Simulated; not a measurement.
**Geometry relaxation, with input and output: NaVS$_{2}$ (part 1 of 2)**

NaVS$_{2}$ (4 atoms in the cell), computed with DFT r2SCAN + D3(BJ) with three-body term, scalar-relativistic, plane waves, PAW, spin-polarised.

The structure derives from an entry of the Crystallography Open Database. It belongs to a series of runs on one base structure; here: volume 18.056 Å³/atom.

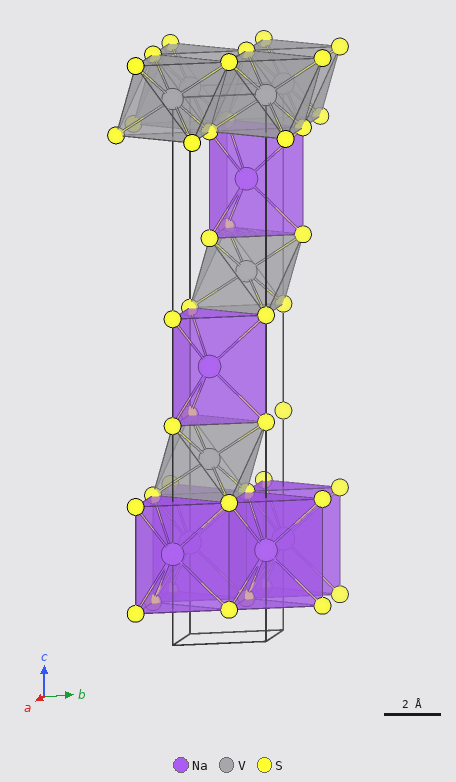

*The structure as given in the input (polyhedral view of the cell 3 times as large as that of the calculation, set on its symmetry axes, seen slightly off an axis; polyhedra are completed across the faces of the cell). An atom can appear more than once, as a periodic image.*

The input
```yaml
crystal:
  lattice:
    - [1.7795378264, 1.0274166431, 6.5839160184]
    - [-1.7795378264, 1.0274166431, 6.5839160184]
    - [0.0, -2.0548332862, 6.5839160184]
  atoms:
    - { symbol: Na, position: [0.8335542117, 0.8335542117, 0.8335542117] }
    - { symbol: V, position: [0.0024668475, 0.0024668475, 0.0024668475], spin: 1.9 }
    - { symbol: S, position: [0.5995348738, 0.5995348738, 0.5995348738] }
    - { symbol: S, position: [0.404444067, 0.404444067, 0.404444067] }
basis:
  ecutwfc: 500
  ecutrho_ratio: 4
kpoints:
  mp_grid: { grid: [8, 8, 8] }
hamiltonian:
  xc: r2scan
  dispersion: d3bjatm
scf:
  occupations: { method: gaussian, width: 0.05 }
output:
  forces: true
  stress: true
  eigenvalues: true
  populations: true
magnetization:
  spin_polarized: true
relax:
  f_tol: 0.04
  max_steps: 40
  cell: { stress_tol: 0.4, fix: [volume] }
```

Hardware: 4 threads of Arm Neoverse V1, 24 GiB of memory available, shared host.

Command:
```bash
dft run input.yaml --threads 4 --pin off --max-ram 8192MiB --backend cpu --events-out ev --progress --plain --runs-dir out
```

What the program printed
```
basis.fft_grid_basis auto: the FFT boxes are laid along the combinations [[1, 0, -1], [0, 1, -1], [0, 0, 1]] of the cell's own vectors, 3.559, 3.559 and 6.897 Å long. The dense box has 27×27×54 points. Along the cell's own vectors, as sized, it would have 54×54×54, 4.00 times as many. Of the 6 symmetry operations that the crystal satisfies within crystal.symmetry.tolerance (time reversal apart; of a slab, those that keep its plane) the dense box along the cell's own vectors carries 6, and the one as laid loses 4 of those. basis.fft_grid_basis: typed keeps the cell's own vectors: state it where this run's energies or levels are differenced outside the engine with another run's, or held beside a run that keeps those vectors.
Engine: dft, aarch64-unknown-linux-gnu
Pseudopotentials: kind: paw
Pseudopotential: Na, paw, valence charge 9, recommended cutoff 500 eV (meta_gga), Na.paw
Pseudopotential: V, paw, valence charge 13, recommended cutoff 500 eV (meta_gga), V.paw
Pseudopotential: S, paw, valence charge 6, recommended cutoff 500 eV (meta_gga), S.paw
Functional definition: r2SCAN
  parameter k0 = 0.174
  parameter k1 = 0.065
  parameter a1 = 4.9479
  exchange = r2scan_x(k0 = k0, k1 = k1, a1 = a1)
  correlation = r2scan_c
Crystal: 4 atoms, lattice volume = 72.225 Å³
Basis set: ecut = 500 eV, 1837 PW (Γ), FFT grids on a1−a3, a2−a3, a3, exchange–correlation on 108×108×216 points (64 copies of the dense FFT grid, shifted against one another)
Bands: 22, of which v1, the nominal top of the filled ones, is band 17 counted from 1 (16 counted from 0)
Symmetry: 6 space group operations
Space group: R3m (ITA 160), of the structure as read, at distance tolerance 4.2e-5 Å
Magnetic group: BNS 160.65 (UNI 1295), of the structure as read, at distance tolerance 4.2e-5 Å
k-points: 65 of 512 (time reversal used)
Non-local potential: Na, projectors of the file, l = 0: 3, l = 1: 2, l = 2: 1
Non-local potential: V, projectors of the file, l = 0: 3, l = 1: 2, l = 2: 3, l = 3: 1
Non-local potential: S, projectors of the file, l = 0: 2, l = 1: 2, l = 2: 2
PAW form: soft (Blöchl's): semilocal exchange-correlation on the pseudo side does not see the compensation charge
PAW frozen core: Na, regenerated for the run's functional (the file was generated under x = pbe(κ = 0.804, μ = 0.2195149727645171), c = pbe(β = 0.06672455060314922))
PAW frozen core: V, regenerated for the run's functional (the file was generated under x = pbe(κ = 0.804, μ = 0.2195149727645171), c = pbe(β = 0.06672455060314922))
PAW frozen core: S, regenerated for the run's functional (the file was generated under x = pbe(κ = 0.804, μ = 0.2195149727645171), c = pbe(β = 0.06672455060314922))
PAW one-centre angular grid: Na, 302 points (default); XC on 339 of its mesh's 2595 points in the sphere
PAW one-centre angular grid: V, 590 points (default); XC on 160 Gauss nodes
PAW one-centre angular grid: S, 302 points (default); XC on 160 Gauss nodes
Initial density: superposition of atomic densities (chi_scale 0.1, normalization cell, long waves kept (reshape's long-wave potential 0.18 eV rms))
Starting moments: Σ|m| = 1.9 μB on 1 of 4 sites
Initial wavefunctions: pseudopotential atomic-orbital guess
Functional: x = r2scan, c = r2scan; τ floored in thin density (d = 2e-4 eV/Å³)
SCF iter   1: F=—  HF=-6223.331441 eV  |F-HF|=—  |Δ(HF+E_count)|=         —  Δρ=2.91e-2 (↑2.91e-2 ↓2.80e-2)  dr2=2.54e0  dr2_τ=9.42e-3  dr2_m=7.58e-2  M=2.000 μB ∫|m|=2.106 μB  β_m=1.00  ethr=3.10e-3  ⟨swp⟩=5.4  Hψ=12043  notcnv=0
Mixer restart at iter 1: flushing history
preconditioner: auto → Kerker (q_TF=auto, 2.406 Å⁻¹)  [metal: Δε(μ)=0.004 eV  Ē_g=8.167 eV  σ=0.050 eV  W_gap=0.04  n_scr=22 (ndim 8)  ℏωp=18.5 eV  f_vac=0.000  D(μ)=5.60/eV (n_scr^D=60)]
spin=Collinear: Kerker preconditioning applied to the charge; magnetization (m = ρ↑ − ρ↓) channel mixes plain (no charge-response kernel on spin).
SCF iter   2: F=—  HF=-6223.181138 eV  |F-HF|=—  |Δ(HF+E_count)|=   1.50e-1  Δρ=1.86e-2 (↑1.86e-2 ↓1.79e-2)  dr2=1.30e0  dr2_τ=7.43e-3  dr2_m=7.19e-3  M=2.000 μB ∫|m|=2.152 μB  β_m=1.00  ethr=3.10e-3  ⟨swp⟩=3.0  Hψ=6682  notcnv=0  defer=65  κ⁻¹=1.0e0(r=1)
SCF iter   3: F=—  HF=-6222.942368 eV  |F-HF|=—  |Δ(HF+E_count)|=   2.39e-1  Δρ=9.57e-3 (↑9.57e-3 ↓9.13e-3)  dr2=3.12e-1  dr2_τ=2.32e-3  dr2_m=3.82e-3  M=2.000 μB ∫|m|=2.216 μB  β_m=1.00  ethr=3.10e-3  ⟨swp⟩=2.0  Hψ=5036  notcnv=0  defer=65  κ⁻¹=3.2e-2(r=2)
SCF iter   4: F=—  HF=-6223.031081 eV  |F-HF|=—  |Δ(HF+E_count)|=   8.87e-2  Δρ=5.91e-3 (↑5.91e-3 ↓5.29e-3)  dr2=1.15e-1  dr2_τ=4.42e-4  dr2_m=9.40e-4  M=2.000 μB ∫|m|=2.238 μB  β_m=1.00  ethr=9.17e-4  ⟨swp⟩=2.8  Hψ=6038  notcnv=0  defer=65  κ⁻¹=1.6e-2(r=3)
SCF iter   5: F=—  HF=-6223.197918 eV  |F-HF|=—  |Δ(HF+E_count)|=         —  Δρ=1.27e-2 (↑1.27e-2 ↓3.51e-3)  dr2=5.82e-2  dr2_τ=1.51e-3  dr2_m=1.83e-2  M=2.000 μB ∫|m|=2.230 μB  β_m=1.00  ethr=3.38e-4  ⟨swp⟩=2.2  Hψ=5457  notcnv=0  defer=65
Mixer restart at iter 5: flushing history
SCF iter   6: F=—  HF=-6223.085967 eV  |F-HF|=—  |Δ(HF+E_count)|=   1.12e-1  Δρ=2.41e-3 (↑2.41e-3 ↓1.27e-3)  dr2=1.48e-2  dr2_τ=1.59e-4  dr2_m=4.70e-4  M=2.000 μB ∫|m|=2.202 μB  β_m=1.00  ethr=1.47e-4  ⟨swp⟩=2.0  Hψ=5767  notcnv=0  defer=65
SCF iter   7: F=—  HF=-6223.088072 eV  |F-HF|=—  |Δ(HF+E_count)|=   2.10e-3  Δρ=1.43e-3 (↑1.43e-3 ↓1.19e-3)  dr2=1.00e-2  dr2_τ=3.89e-5  dr2_m=2.54e-5  M=2.000 μB ∫|m|=2.193 μB  β_m=1.00  ethr=4.37e-5  ⟨swp⟩=2.0  Hψ=3611  notcnv=0  defer=65  κ⁻¹=1.0e0(r=1)
SCF iter   8: F=—  HF=-6223.088952 eV  |F-HF|=—  |Δ(HF+E_count)|=   8.80e-4  Δρ=6.55e-4 (↑6.55e-4 ↓6.46e-4)  dr2=3.04e-3  dr2_τ=1.38e-5  dr2_m=4.20e-5  M=2.000 μB ∫|m|=2.180 μB  β_m=1.00  ethr=2.94e-5  ⟨swp⟩=2.5  Hψ=4800  notcnv=0  defer=65  κ⁻¹=4.5e-2(r=2)
SCF iter   9: F=—  HF=-6223.088454 eV  |F-HF|=—  |Δ(HF+E_count)|=   4.98e-4  Δρ=4.56e-4 (↑4.13e-4 ↓4.56e-4)  dr2=1.18e-3  dr2_τ=6.53e-6  dr2_m=3.37e-6  M=2.000 μB ∫|m|=2.183 μB  β_m=1.00  ethr=8.95e-6  ⟨swp⟩=1.3  Hψ=3120  notcnv=0  defer=65  κ⁻¹=1.2e-2(r=3)
SCF iter  10: F=—  HF=-6223.088648 eV  |F-HF|=—  |Δ(HF+E_count)|=   1.94e-4  Δρ=2.67e-4 (↑1.76e-4 ↓2.67e-4)  dr2=2.27e-4  dr2_τ=1.64e-6  dr2_m=6.64e-6  M=2.000 μB ∫|m|=2.189 μB  β_m=1.00  ethr=3.46e-6  ⟨swp⟩=2.0  Hψ=5313  notcnv=0  defer=65  κ⁻¹=3.3e-3(r=4)
SCF iter  11: F=—  HF=-6223.088669 eV  |F-HF|=—  |Δ(HF+E_count)|=   2.05e-5  Δρ=1.65e-4 (↑1.36e-4 ↓1.65e-4)  dr2=6.66e-5  dr2_τ=9.53e-7  dr2_m=5.66e-7  M=2.000 μB ∫|m|=2.188 μB  β_m=1.00  ethr=6.67e-7  ⟨swp⟩=2.2  Hψ=4657  notcnv=0  defer=65  κ⁻¹=1.3e-3(r=5)
SCF iter  12: F=—  HF=-6223.088612 eV  |F-HF|=—  |Δ(HF+E_count)|=   5.61e-5  Δρ=9.09e-5 (↑7.27e-5 ↓9.09e-5)  dr2=1.29e-5  dr2_τ=3.62e-7  dr2_m=4.37e-7  M=2.000 μB ∫|m|=2.186 μB  β_m=1.00  ethr=1.96e-7  ⟨swp⟩=2.0  Hψ=4522  notcnv=0  defer=65  κ⁻¹=4.5e-4(r=6)
SCF iter  13: F=—  HF=-6223.088643 eV  |F-HF|=—  |Δ(HF+E_count)|=   3.05e-5  Δρ=4.41e-5 (↑3.79e-5 ↓4.41e-5)  dr2=4.16e-6  dr2_τ=6.61e-8  dr2_m=1.23e-7  M=2.000 μB ∫|m|=2.186 μB  β_m=1.00  ethr=3.80e-8  ⟨swp⟩=2.0  Hψ=5029  notcnv=0  defer=65  κ⁻¹=9.8e-5(r=7)
SCF iter  14: F=—  HF=-6223.088650 eV  |F-HF|=—  |Δ(HF+E_count)|=   6.59e-6  Δρ=2.84e-5 (↑2.67e-5 ↓2.84e-5)  dr2=2.55e-6  dr2_τ=2.52e-8  dr2_m=1.91e-8  M=2.000 μB ∫|m|=2.186 μB  β_m=1.00  ethr=1.22e-8  ⟨swp⟩=2.1  Hψ=4326  notcnv=0  defer=65  κ⁻¹=1.3e-5(r=8)
SCF iter  15: F=—  HF=-6223.088651 eV  |F-HF|=—  |Δ(HF+E_count)|=   1.18e-6  Δρ=1.19e-5 (↑1.14e-5 ↓1.19e-5)  dr2=4.27e-7  dr2_τ=3.30e-9  dr2_m=2.17e-8  M=2.000 μB ∫|m|=2.186 μB  β_m=1.00  ethr=7.51e-9  ⟨swp⟩=2.0  Hψ=4377  notcnv=0  defer=65  κ⁻¹=5.2e-6(r=8)
SCF iter  16: F=—  HF=-6223.088651 eV  |F-HF|=—  |Δ(HF+E_count)|=   1.79e-7  Δρ=8.85e-6 (↑8.85e-6 ↓7.56e-6)  dr2=1.29e-7  dr2_τ=2.03e-9  dr2_m=2.54e-9  M=2.000 μB ∫|m|=2.186 μB  β_m=1.00  ethr=1.25e-9  ⟨swp⟩=2.2  Hψ=4052  notcnv=0  defer=65  κ⁻¹=9.6e-6(r=8)
SCF iter  17: F=-6223.088651 eV  HF=-6223.088651 eV  |F-HF|=1.68e-8  |Δ(HF+E_count)|=   3.05e-8  Δρ=4.43e-6 (↑4.43e-6 ↓3.74e-6)  dr2=3.31e-8  dr2_τ=5.17e-10  dr2_m=1.32e-9  M=2.000 μB ∫|m|=2.186 μB  ethr=2.94e-10  ⟨swp⟩=7.3  Hψ=10618  notcnv=0
SCF 1 converged in 17 iterations: F = -6223.088651 eV  dr2 = 3.31e-8
  greatest PAW one-centre occupation: 1.002 electrons in one spin orbital (limit 2), on the V atom at site 1 (counted from 0), in its partial waves of l = 1
relax step   1: F+E_penalty+E_count = -6223.08865098 eV  Δ(F+E_penalty+E_count) = +0.000e0 eV  max|allowed force component| = 2.113e-1 eV/Å  Δτ_max = 0.0000 Å  P = -0.516 GPa  Ω = 72.225 Å³  fix = [volume]  reactions: volume -0.516 GPa  (17 SCF iters, dr2 threshold 1.00e-7 eV, accepted)
Basis set: ecut = 500 eV, 1847 PW (Γ), FFT grids on a1−a3, a2−a3, a3, exchange–correlation on 108×108×216 points (64 copies of the dense FFT grid, shifted against one another)
Initial density: handed on by an earlier stage of this run
Starting moments: Σ|m| = 1.9 μB on 1 of 4 sites; this step starts from the density that it was given
Initial wavefunctions: those handed on with the density
iter 1 solved again at ethr=1.08e-6 eV; its pass at ethr=3.10e-3 eV (dr2=3.69e-4 eV) is discarded
SCF iter   1: F=—  HF=-6223.090517 eV  |F-HF|=—  |Δ(HF+E_count)|=         —  Δρ=7.70e-4 (↑7.70e-4 ↓3.83e-4)  dr2=4.49e-4  dr2_τ=8.67e-4  dr2_m=1.08e-4  M=2.000 μB ∫|m|=2.181 μB  β_m=1.00  ethr=1.08e-6  ⟨swp⟩=2.6  Hψ=15053  notcnv=0
preconditioner: auto → Resta (q_TF=auto, 2.406 Å⁻¹)  ε∞=6.2  [insulator: Δε(μ)=0.213 eV  Ē_g=8.153 eV  σ=0.050 eV  W_gap=1.00  n_scr=22 (ndim 8)  ℏωp=18.5 eV  f_vac=0.039  D(μ)=0.00/eV (n_scr^D=0)  ε∞_Penn≈6.2]
spin=Collinear: Resta preconditioning applied to the charge; magnetization (m = ρ↑ − ρ↓) channel mixes plain (no charge-response kernel on spin).
SCF iter   2: F=—  HF=-6223.091072 eV  |F-HF|=—  |Δ(HF+E_count)|=   5.55e-4  Δρ=3.30e-4 (↑3.29e-4 ↓3.30e-4)  dr2=2.11e-4  dr2_τ=2.56e-6  dr2_m=7.66e-6  M=2.000 μB ∫|m|=2.182 μB  β_m=1.00  ethr=1.08e-6  ⟨swp⟩=2.0  Hψ=5394  notcnv=0  κ⁻¹=1.0e0(r=1)
SCF iter   3: F=—  HF=-6223.091167 eV  |F-HF|=—  |Δ(HF+E_count)|=   9.46e-5  Δρ=2.36e-4 (↑2.36e-4 ↓2.25e-4)  dr2=1.36e-4  dr2_τ=1.35e-6  dr2_m=2.82e-7  M=2.000 μB ∫|m|=2.182 μB  β_m=1.00  ethr=6.22e-7  ⟨swp⟩=1.0  Hψ=2860  notcnv=0  κ⁻¹=3.9e-2(r=2)
SCF iter   4: F=—  HF=-6223.091316 eV  |F-HF|=—  |Δ(HF+E_count)|=   1.49e-4  Δρ=1.67e-4 (↑1.67e-4 ↓1.67e-4)  dr2=1.09e-4  dr2_τ=5.47e-7  dr2_m=3.62e-8  M=2.000 μB ∫|m|=2.182 μB  β_m=1.00  ethr=3.99e-7  ⟨swp⟩=1.0  Hψ=2860  notcnv=0  κ⁻¹=1.6e-3(r=3)
SCF iter   5: F=—  HF=-6223.091509 eV  |F-HF|=—  |Δ(HF+E_count)|=   1.93e-4  Δρ=8.62e-5 (↑8.62e-5 ↓7.96e-5)  dr2=4.26e-5  dr2_τ=1.22e-7  dr2_m=1.75e-7  M=2.000 μB ∫|m|=2.182 μB  β_m=1.00  ethr=3.20e-7  ⟨swp⟩=2.0  Hψ=4811  notcnv=0  κ⁻¹=6.4e-4(r=4)
SCF iter   6: F=—  HF=-6223.091535 eV  |F-HF|=—  |Δ(HF+E_count)|=   2.59e-5  Δρ=5.40e-5 (↑4.82e-5 ↓5.40e-5)  dr2=6.48e-6  dr2_τ=1.54e-7  dr2_m=2.72e-8  M=2.000 μB ∫|m|=2.182 μB  β_m=1.00  ethr=1.25e-7  ⟨swp⟩=2.0  Hψ=4378  notcnv=0  κ⁻¹=2.3e-4(r=5)
SCF iter   7: F=—  HF=-6223.091531 eV  |F-HF|=—  |Δ(HF+E_count)|=   4.01e-6  Δρ=2.48e-5 (↑2.48e-5 ↓2.20e-5)  dr2=9.75e-7  dr2_τ=2.31e-8  dr2_m=4.15e-8  M=2.000 μB ∫|m|=2.182 μB  β_m=1.00  ethr=1.91e-8  ⟨swp⟩=2.1  Hψ=4617  notcnv=0  κ⁻¹=1.2e-4(r=6)
SCF iter   8: F=—  HF=-6223.091534 eV  |F-HF|=—  |Δ(HF+E_count)|=   3.23e-6  Δρ=7.78e-6 (↑7.21e-6 ↓7.78e-6)  dr2=1.73e-7  dr2_τ=2.78e-9  dr2_m=2.66e-9  M=2.000 μB ∫|m|=2.182 μB  β_m=1.00  ethr=2.87e-9  ⟨swp⟩=2.0  Hψ=4941  notcnv=0  κ⁻¹=3.9e-5(r=7)
SCF iter   9: F=-6223.091534 eV  HF=-6223.091534 eV  |F-HF|=2.34e-7  |Δ(HF+E_count)|=   6.07e-7  Δρ=9.65e-6 (↑9.65e-6 ↓7.15e-6)  dr2=3.18e-7  dr2_τ=1.70e-9  dr2_m=2.69e-9  M=2.000 μB ∫|m|=2.182 μB  ethr=5.10e-10  ⟨swp⟩=2.0  Hψ=9533  notcnv=0
SCF 2 converged in 9 iterations: F = -6223.091534 eV  dr2 = 3.18e-7
relax step   2: F+E_penalty+E_count = -6223.09153426 eV  Δ(F+E_penalty+E_count) = -2.883e-3 eV  max|allowed force component| = 6.429e-2 eV/Å  Δτ_max = 0.0221 Å  P = +0.101 GPa  Ω = 72.225 Å³  energy of the carried Pulay correction = +5.587e-18 eV  fix = [volume]  reactions: volume +0.101 GPa  (9 SCF iters, dr2 threshold 4.00e-7 eV, accepted)
iter 1 solved again at ethr=8.79e-8 eV; its pass at ethr=3.10e-3 eV (dr2=2.99e-5 eV) is discarded
```

The run behind this (4 atoms in its input) took 67 s on 4 threads of Arm Neoverse V1. The machine was shared with other jobs. The program was a development build.
